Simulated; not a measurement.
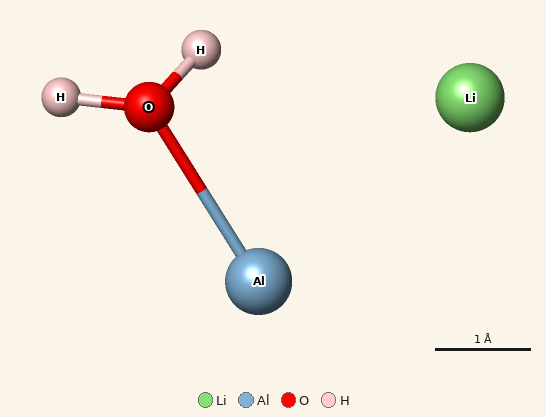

*The structure as given in the input (ball-and-stick view, seen at a tilt). Sticks mark near contacts.*

## Single-point calculation, with input and output: AlLiH$_{2}$O

System: AlLiH$_{2}$O.
Method: RKS r2SCAN-D4/def2-TZVPP.

The geometry comes from this level: PBE0-D4/def2-TZVP.

**Input**
```yaml
crystal:
  periodic: [false, false, false]
  atoms:
    - {symbol: Li, position_ang: [-2.450892, -0.619623, 1.282345]}
    - {symbol: Al, position_ang: [-0.310271, 0.252754, -0.896745]}
    - {symbol: O, position_ang: [1.037626, 0.428703, 0.811472]}
    - {symbol: H, position_ang: [0.495925, -0.016965, 1.483326]}
    - {symbol: H, position_ang: [1.934996, 0.075912, 0.835793]}
basis:
  gaussian: {orbitals: def2-TZVPP}
hamiltonian: {xc: r2scan, dispersion: d4}
```

Hardware: 2 threads of Arm Neoverse V1, 23 GiB of memory available, shared host.

Run as:
```bash
dft run in.yaml --threads 2 --pin off --events-out ev --progress --plain --max-ram 4352MiB
```

**Output**
```
Functional definition: r2SCAN
  name "r2SCAN"
  cite "Furness, Kaplan, Ning, Perdew & Sun, J. Phys. Chem. Lett. 11, 8208 (2020) doi:10.1021/acs.jpclett.0c02405"
  cite "Furness, Kaplan, Ning, Perdew & Sun, J. Phys. Chem. Lett. 11, 9248 (2020) doi:10.1021/acs.jpclett.0c03077"
  parent r2scan
  parameter k0 = 0.174
  parameter k1 = 0.065
  parameter a1 = 4.9479
  exchange = r2scan_x(k0 = k0, k1 = k1, a1 = a1)
  correlation = r2scan_c
683 factors; their error is unknown
mean field evaluation 1: about -8873.5446 eV, gradient 5.4e1 eV
mean field evaluation 2: about -8851.7395 eV, gradient 1.1e2 eV
mean field evaluation 4: about -8878.4107 eV, gradient 4.5e0 eV
mean field evaluation 8: about -8878.4987 eV, gradient 2.1e-1 eV
mean field evaluation 16: about -8878.4932 eV, gradient 7.1e-5 eV
mean field -8878.49324438 eV, -326.2786086723 hartree, gradient 7.1e-5 eV, S^2 0.000000; 0 other end points of the search recorded, 0 dependent functions left out
reference -8878.49325788 eV, -326.2786091681 hartree; 13, 13 occupied and 107, 107 virtual orbitals, 683 factors
Total energy: -8878.52278817 eV, -326.2796943864 hartree
```

**Summary**

- outcome: converged
- total energy: −8878.5228 eV
- mean-field energy: −8878.4933 eV
- dispersion energy: −0.0295 eV
- SCF solution under orbital rotations: stable
- wall time: 2.2 s (CPU time 4 s)
- peak memory: 0.13 GiB
